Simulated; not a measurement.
# V_Mg-Te_S in MgSc2S4 (Fd-3m), charge +1, part 2 of 2

One charge state (+1) of a complex in MgSc2S4 (Fd-3m), run in a cell of 56 host atoms with 1 site emptied and Te put on another atom's site.

Plane-wave PAW DFT, PBEsol; relaxation and single points of a defect supercell at fixed charge in a uniform background.

So far: Starting point; Geometry, PBEsol.

## Step 2: Geometry, PBEsol (continued)

Level of this step: plane-wave PAW DFT, PBEsol; relaxation of all atoms of a defect supercell at fixed charge in a uniform background.

Step by step (22 of 26):

| step | energy less that of the first step (eV) | largest force component (eV/Å) |
| --- | --- | --- |
| 1 | 0.0000 | 2.7264 |
| 2 | -1.3332 | 1.0019 |
| 3 | -1.8505 | 0.4110 |
| 5 | -2.0022 | 0.1429 |
| 6 | -2.0235 | 0.1112 |
| 7 | -2.0630 | 0.1725 |
| 8 | -2.1297 | 0.2978 |
| 9 | -2.2646 | 0.4540 |
| 11 | -2.4072 | 0.4893 |
| 12 | -2.4861 | 0.1831 |
| 13 | -2.5074 | 0.1730 |
| 14 | -2.5201 | 0.0837 |
| 15 | -2.5283 | 0.0559 |
| 16 | -2.5299 | 0.0283 |
| 18 | -2.5312 | 0.0142 |
| 19 | -2.5327 | 0.0257 |
| 20 | -2.5367 | 0.0412 |
| 21 | -2.5461 | 0.0814 |
| 22 | -2.5399 | 0.1430 |
| 24 | -2.5531 | 0.0283 |
| 25 | -2.5540 | 0.0213 |
| 26 | -2.5543 | 0.0074 |

Relaxation steps 22, 23 were tried and not accepted.

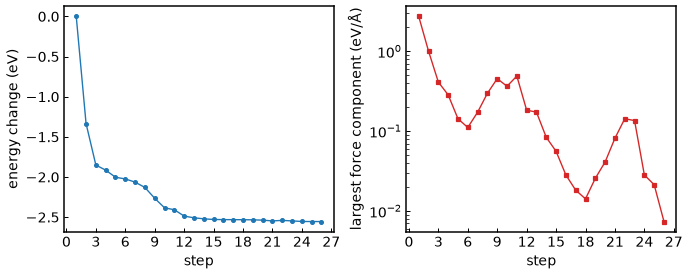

Energy and largest force along the relaxation.

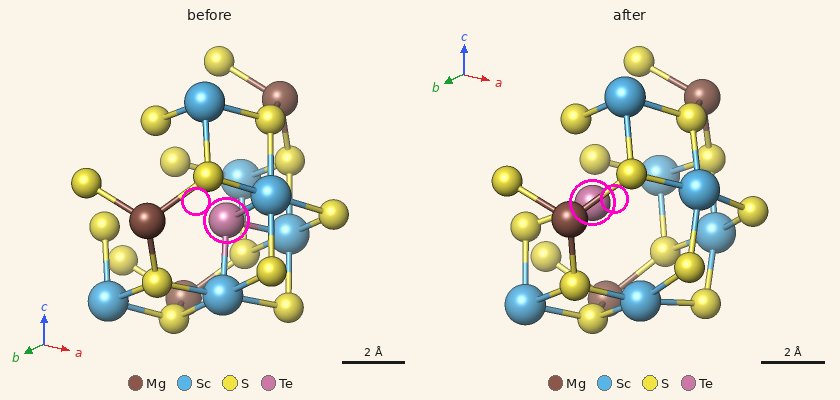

Before and after: the atoms that start within 5 Å of the centre. Te25, which moves most, is ringed if it is among them. A ring with no atom in it marks the empty centre.

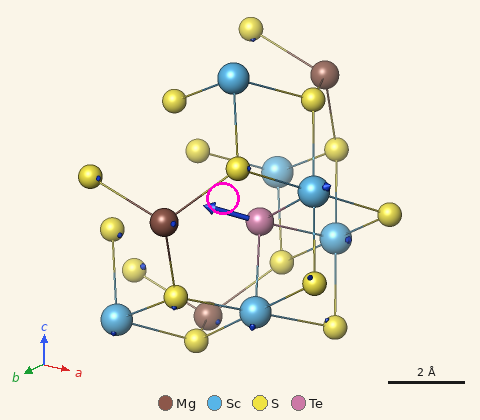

Displacements in the relaxation from the typed sites near the centre, scaled, the mean shift taken out; the longest in the cell stands for 1.80 Å. A ring marks the centre wherever it is empty.

The atoms that moved most (Å, from the sites as typed, ahead of the random displacement, the mean shift of all atoms taken out):

| atom | dx | dy | dz | length |
| --- | --- | --- | --- | --- |
| Te25 | -1.663 | 0.599 | 0.337 | 1.799 |
| Sc12 | 0.081 | -0.364 | 0.020 | 0.373 |
| Sc11 | 0.253 | 0.000 | 0.028 | 0.255 |
| Sc17 | -0.032 | 0.036 | -0.248 | 0.252 |
| S32 | 0.048 | -0.207 | 0.018 | 0.213 |
| Mg2 | 0.174 | 0.027 | 0.022 | 0.178 |
| Sc21 | -0.022 | 0.029 | -0.160 | 0.164 |
| S49 | -0.013 | 0.020 | -0.148 | 0.150 |

The largest force component ends at 0.0074 eV/Å, within the tolerance of 0.02 eV/Å. The energy fell by 2.55 eV, counted from the randomly displaced start.

The atoms nearest to the centre after the run:

| atom | distance (Å) |
| --- | --- |
| Te25 | 1.024 |
| S53 | 2.978 |
| S37 | 3.037 |
| S41 | 3.064 |
| Sc17 | 3.608 |
| Sc11 | 3.629 |
| Sc12 | 3.752 |
| S47 | 3.890 |
| S44 | 3.896 |
| S51 | 3.916 |
| S28 | 3.928 |
| S29 | 3.932 |

Among the atoms that came to bonding distance: S53–Te25 2.43 Å (from 3.98).

## Step 3: Single point

Defect states can disperse in a cell of this size, so the energy is taken again at a 2×2×2 shifted mesh, on the relaxed structure. This run also reports how far each state near the gap is spread, and the spin density at the nuclei.

The sampling is now a 2×2×2 shifted mesh.

File qp1_M1.point/input.yaml:

```yaml
crystal:
  checkpoint: "../qp1_M1.relax.run"
  host: checkpoint
total_charge: 1
basis:
  ecutwfc: 420
  xc_grid: 2
hamiltonian:
  xc: pbesol
kpoints:
  mp_grid: { grid: [2, 2, 2], shift: [0.5, 0.5, 0.5] }
magnetization:
  spin_polarized: true
  initial_magnetization: 1
  spin_locking: { lock_magnetization: hard }
scf:
  occupations: { method: fermi_dirac, width: 0.01 }
  max_iter: 80
output:
  forces: true
  eigenvalues: true
  charged_corrections:
    epsilon: 6.61
    static_epsilon: 15.67
    defect_position: [0.316541, 0.683459, 0.683459]
  eigenstates: { localisation: true }
  populations: true
  efg: {}
checkpoint:
  read: "../qp1_M1.relax.run"
  write: "../qp1_M1.point.run"
  compress: false
  write_wavefunctions: false
  write_every: 100000
```

On the command line:

```
$ dft run input.yaml --threads 4 --pin off --max-ram 14131MiB --backend cpu --events-out ev --progress --plain --runs-dir out
```

Numbers of over 12 decimals in the logs are rounded to 6 here.

The program printed:

```text
[...]
crystal.checkpoint: the structure is that of <dir>, a `relax` run, at its step 26: its result, under pbesol at a charge of 1 e; 55 atoms read, 0 with a starting moment; crystal.structure_sha256 for this input is
Te: output.efg is read without spin–orbit coupling, which moves field gradients at and beside such atoms by some per cent and up to a factor of two; PAW files take it under magnetization.noncollinear and magnetization.spin_orbit
[...]
Crystal: 55 atoms, lattice volume = 1184.527 Å³
Basis set: ecut = 420 eV, 23031 PW (Γ), exchange–correlation on 144×144×144 points (8 copies of the dense FFT grid, shifted against one another)
Bands: 279, of which v1, the nominal top of the filled ones, is band 224 counted from 1 (223 counted from 0)
Symmetry: 1 space group operations
[...]
k-points: 4 of 8 (time reversal used)
[...]
Stability of the state it starts from, as read at its close in the collinear treatment: not read negative (Ritz values of 1 − χ₀K, real part plus size of imaginary part, from 1.1 to 1.7, by its mixing steps under no symmetry); [...]
Starting moments: Σ|m| = 1 μB on 55 of 55 sites; this step starts from the density that it was given
[...]
iter 1 solved again at ethr=9.85e-7 eV; its pass at ethr=3.10e-3 eV (dr2=4.40e-3 eV) is discarded
[...]
SCF iter   7: F=-81602.500590 eV  HF=-81602.500590 eV  |F-HF|=2.88e-9  |Δ(HF+E_count)|=   5.05e-8  Δρ=5.47e-7 (↑5.47e-7 ↓5.39e-7)  dr2=2.47e-8  dr2_m=1.01e-10  M=1.000 μB ∫|m|=1.051 μB  ethr=2.24e-11  ⟨swp⟩=8.0  Hψ=7435  notcnv=0
SCF 1 converged in 7 iterations: F = -81602.500590 eV  dr2 = 2.47e-8
[...]
SCF converged after 7 iterations
[...]
Magnetization: 1.0000 μB (224.0000 up, 223.0000 down)
Absolute magnetization: 1.0534 μB (∫|ρ↑−ρ↓|, with the PAW one-centre terms)
[...]
Per-site moments (μB) at R_I (Å): [(0.000236894, 1.000340), (0.000735796, 1.006066), (0.000225225, 0.999237), [... 52 left out ...]
Free energy (F): -81602.500590 eV
[...]
Internal energy: -81602.500590 eV  (E = F + TS)
E sigma→0 (E₀):  -81602.500590 eV
Fermi energy:    6.920594 (↑ 7.116576, ↓ 6.688366) eV
[...]
--- Forces (eV/Å), atoms counted from 1 ---
  atom   1  Mg    -0.00273799    -0.00502174    -0.00381544
  atom   2  Mg    -0.00566461    -0.00964507    -0.00290559
  [... 8 atoms left out ...]
  atom  11  Sc     0.03104839    -0.00760850    -0.01065517
  atom  12  Sc     0.03261391     0.01088454     0.01528505
  [... 4 atoms left out ...]
  atom  17  Sc     0.00837665    -0.00141196     0.00626120
  [... 7 atoms left out ...]
  atom  25  Te    -0.02156787     0.00693058     0.01555459
  [... 11 atoms left out ...]
  atom  37  S     -0.00962494     0.03834045     0.01672997
  [... 3 atoms left out ...]
  atom  41  S      0.00867987    -0.00636897    -0.00315048
  [... 2 atoms left out ...]
  atom  44  S     -0.01109982    -0.00180469    -0.02637382
  [... 2 atoms left out ...]
  atom  47  S     -0.01141475     0.00787397     0.00546667
  [... 3 atoms left out ...]
  atom  51  S     -0.01657766     0.00704039    -0.00203585
  [... 1 atom left out ...]
  atom  53  S      0.00663957     0.01318365     0.02520652
  [... 2 atoms left out ...]
  max |Σ_I F_I| component: 4.73e-5 eV/Å
--- PAW observables at the nuclei: V_zz in 10²¹ V/m², potentials from the cell's mean, atoms counted from 1 ---
  [... 20 lines on atoms farther from the defect left out ...]
  atom  11  Sc V_zz =    +4.757042   η = 0.1139   by run symmetry: allowed
            electrostatic potential = -2365.736375 V   contact ρ = 48427.724831 e/Å³   contact ρ_s (e/Å³): all electrons +0.002713, valence +0.005198
  atom  12  Sc V_zz =    +4.072666   η = 0.1034   by run symmetry: allowed
[...]
atom  17  Sc V_zz =    +3.599951   η = 0.1382   by run symmetry: allowed
[...]
atom  25  Te V_zz =   -94.721169   η = 0.7337   by run symmetry: allowed
[...]
atom  37  S  V_zz =    +9.112689   η = 0.1177   by run symmetry: allowed
[...]
atom  41  S  V_zz =    +0.583076   η = 0.3851   by run symmetry: allowed
[...]
atom  44  S  V_zz =    +2.225702   η = 0.7622   by run symmetry: allowed
[...]
atom  47  S  V_zz =    +1.689174   η = 0.2777   by run symmetry: allowed
[...]
atom  51  S  V_zz =    +1.581266   η = 0.4559   by run symmetry: allowed
[...]
atom  53  S  V_zz =   +16.797807   η = 0.0638   by run symmetry: allowed
[...]
--- Charged-cell corrections in eV (Makov–Payne, q = +1.000 e, ε = 6.610 of the electrons, 15.670 with the ions) ---
[...]
E_corr1          = +0.292086  (monopole, q²α_M/2εL)
  F Makov-Payne    = n/a  (the rows are of the electrons' constant alone; dft place-levels tells what screens the charge)
[...]
--- Band table (eV; the first three rows and the last of 8) ---
[...]
[... further k-points left out ...]
--- Löwdin populations: 55 sites ---
  site symbol       q [e]    m [muB]
     0     Mg      8.5504     0.0002
     1     Mg      8.5587     0.0008
  [... 8 atoms left out ...]
    10     Sc     10.1670     0.0061
    11     Sc     10.1953     0.0055
  [... 4 atoms left out ...]
    16     Sc     10.1970     0.0552
  [... 7 atoms left out ...]
    24     Te     15.7786     0.4405
  [... 11 atoms left out ...]
    36      S      6.4143     0.1495
  [... 3 atoms left out ...]
    40      S      6.4541     0.0064
  [... 2 atoms left out ...]
    43      S      6.6544     0.0034
  [... 2 atoms left out ...]
    46      S      6.6763     0.0002
  [... 3 atoms left out ...]
    50      S      6.6908     0.0021
  [... 1 atom left out ...]
    52      S      6.3514     0.0212
  [... 2 atoms left out ...]
  spilling = 0.004893 (of n_electrons = 447.000000)
```

It took 6.8 min on 4 threads of AMD EPYC 7571, shared host; peak memory 6.4 GiB.

Reading the cycles: dr2 is the Hartree energy of the density residual (eV), the measure of convergence; HF is the Harris–Foulkes estimate of the energy, which meets the free energy F at convergence.

Under PBEsol at a 2×2×2 shifted mesh the largest force component on this structure is 0.04 eV/Å.

From eigenstates.tsv, first k-point; energies on the run's zero. The participation number counts the atoms that a state is spread over, of 55; bands count from 0.

| spin | band | energy (eV) | occupation | participation | largest share on | share |
| --- | --- | --- | --- | --- | --- | --- |
| down | 217 | 5.396 | 1.00 | 29.8 | S41 | 0.09 |
| down | 218 | 5.446 | 1.00 | 25.1 | S30 | 0.08 |
| down | 219 | 5.483 | 1.00 | 24.8 | S29 | 0.08 |
| down | 220 | 5.729 | 1.00 | 27.8 | S31 | 0.09 |
| down | 221 | 5.747 | 1.00 | 25.1 | S41 | 0.09 |
| down | 222 | 6.293 | 1.00 | 4.0 | Te25 | 0.49 |
| down | 223 | 7.109 | 0.00 | 6.7 | Te25 | 0.34 |
| down | 224 | 7.562 | 0.00 | 10.7 | Te25 | 0.22 |
| down | 225 | 7.898 | 0.00 | 29.8 | Sc11 | 0.07 |
| down | 226 | 7.951 | 0.00 | 30.4 | Sc14 | 0.07 |
| down | 227 | 7.984 | 0.00 | 29.9 | Sc18 | 0.07 |
| up | 218 | 5.436 | 1.00 | 25.1 | S30 | 0.08 |
| up | 219 | 5.476 | 1.00 | 24.6 | S29 | 0.08 |
| up | 220 | 5.719 | 1.00 | 27.4 | S31 | 0.09 |
| up | 221 | 5.739 | 1.00 | 25.2 | S41 | 0.09 |
| up | 222 | 6.184 | 1.00 | 4.2 | Te25 | 0.47 |
| up | 223 | 6.770 | 1.00 | 6.3 | Te25 | 0.34 |
| up | 224 | 7.493 | 0.00 | 9.5 | Te25 | 0.25 |
| up | 225 | 7.883 | 0.00 | 29.4 | Sc11 | 0.07 |
| up | 226 | 7.935 | 0.00 | 31.0 | Sc14 | 0.07 |
| up | 227 | 7.969 | 0.00 | 30.2 | Sc18 | 0.07 |
| up | 228 | 8.075 | 0.00 | 29.7 | Sc11 | 0.06 |

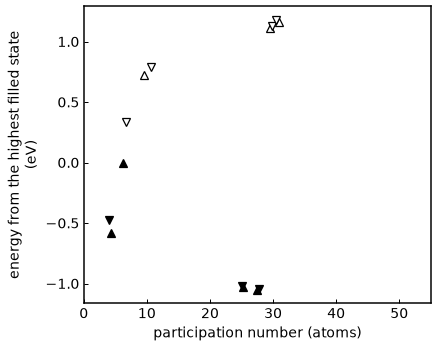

States next to the filling edge at the first k-point: energy against spread. Filled marks are occupied, open marks empty; triangles up and down are the spins.

Under PBEsol at the first k-point of a 2×2×2 shifted mesh, the highest filled state is spin up, spread over 6 of 55 atoms, and the lowest empty one, 0.34 eV above it, is spin down, spread over 7 of 55 atoms.

Löwdin populations of the atoms near the centre, and their excess over far atoms of the same element, which can also hold differences between inequivalent host sites (the log counts sites from 0):

| atom | distance from the centre (Å) | electrons | excess |
| --- | --- | --- | --- |
| Te25 | 1.02 | 15.779 | - |
| S53 | 2.98 | 6.351 | -0.338 |
| S37 | 3.04 | 6.414 | -0.275 |
| S41 | 3.06 | 6.454 | -0.235 |
| Sc17 | 3.61 | 10.197 | 0.029 |
| Sc11 | 3.63 | 10.167 | -0.001 |
| Sc12 | 3.75 | 10.195 | 0.027 |
| S47 | 3.89 | 6.676 | -0.013 |

The largest moments in the atoms' spheres: Te25 0.17, S37 0.11, S49 0.04, Sc9 0.04, Sc19 0.02, Sc17 0.02 μB.

Isotropic hyperfine couplings from the contact spin densities (Fermi contact term with core polarisation, no dipolar part), the largest:

| atom | isotope | distance from the centre (Å) | contact spin density (e/Å³) | A (MHz) |
| --- | --- | --- | --- | --- |
| Te25 | 125Te | 1.02 | 4.06 | -854.8 |
| S37 | 33S | 3.04 | 1.63 | 82.8 |
| Sc9 | 45Sc | 5.01 | 0.0870 | 14.0 |
| S49 | 33S | 4.03 | 0.189 | 9.6 |
| S53 | 33S | 2.98 | 0.160 | 8.1 |
| Sc21 | 45Sc | 4.48 | 0.0399 | 6.4 |
| Sc17 | 45Sc | 3.61 | 0.0281 | 4.5 |
| S41 | 33S | 3.06 | 0.0853 | 4.3 |
| Sc19 | 45Sc | 5.11 | -0.0206 | -3.3 |
| Sc20 | 45Sc | 4.41 | -0.0198 | -3.2 |

From the caveats of place-levels on the PBEsol run of this state at a 2×2×2 shifted mesh, each cut to its opening words:

- charge +1 (1 μB): it parts from the run at its places by a charge that spreads by about 2.6 Å along one vector (1.8 Å or more is wide), by its potential at epsilon 6.61, taken [...]
- charge +1 (1 μB): its alignment with the host at atomic sites is doubtful: the mean over the far sites moves by +0.0819 eV from their farther parts to their nearer, more than [...]
- charge +1 (1 μB): the far atoms show a dipole or second moment of the defect's charge, for which the correction takes or leaves out 0.054 eV: further moments aren't read, and [...]
- charge +1 (1 μB): its displacements don't fall off away from the defect: farther atoms stand 0.035 Å off the host's places

## Step 4: What came out

```
charge                                                                 : +1
total moment                                                           : 1.00 μB, locked in the input
energy gained in the first finished relaxation of this state as set up : 2.55 eV, from the randomly displaced start
largest displacement from the ideal sites                              : 1.80 Å
atoms nearest to the centre                                            : Te 1.02, S 2.98, S 3.04, S 3.06, Sc 3.61, Sc 3.63 Å
correction by place-levels, image charge and alignment (PBEsol)        : 0.11 eV
highest filled state at the first k-point                              : spin up, spread over 6 of 55 atoms
lowest empty state at the first k-point                                : 0.34 eV above it, spin down, spread over 7 of 55 atoms
largest contact hyperfine coupling                                     : -855 MHz (125Te, Te25)
```

At charge +1 the cell relaxes by 2.55 eV from its start (a figure that depends in part on that start) in its first finished relaxation; after the last one (PBEsol) atoms stand up to 1.80 Å from the ideal sites; at the first k-point the highest filled state is spread over 6 of 55 atoms and the lowest empty one lies 0.34 eV above it. place-levels (PBEsol) holds charge +1 at 1 μB, and puts (+1/0) at 0.56 eV (no change of the lowest state) above the valence top, with a gap of 1.46 eV. The energy fell by 2.554 eV from the randomly displaced start; against the sites as typed, Te25 ends farthest off, by 1.80 Å, once the mean shift is taken out. Against a neutral run at the same places, place-levels reads the difference in charge as wide (2.56 Å where it is widest against the cell, wide from 1.83 Å); the carrier so read can be that of either run. Limits: PBEsol makes the gap too small and tends to spread out bound carriers; spin–orbit coupling, which can matter with heavy atoms, is left out.

[Logs are printed without paths, hosts, clocks, repeated set-up lines and the standing remarks that a program may print on its own settings, such as how far it seeks lower states.]

[Hosts, paths, dates, database ids (printed as entryN), source tags and the programs' standing remarks are cut or masked in the printed files.]

[A defect's name tells the site on which it was built; relaxed atoms can leave that site.]

[For some hosts the program warned that the k-mesh of the response run may be too coarse for force constants and the static dielectric constant; such warnings are not shown here.]
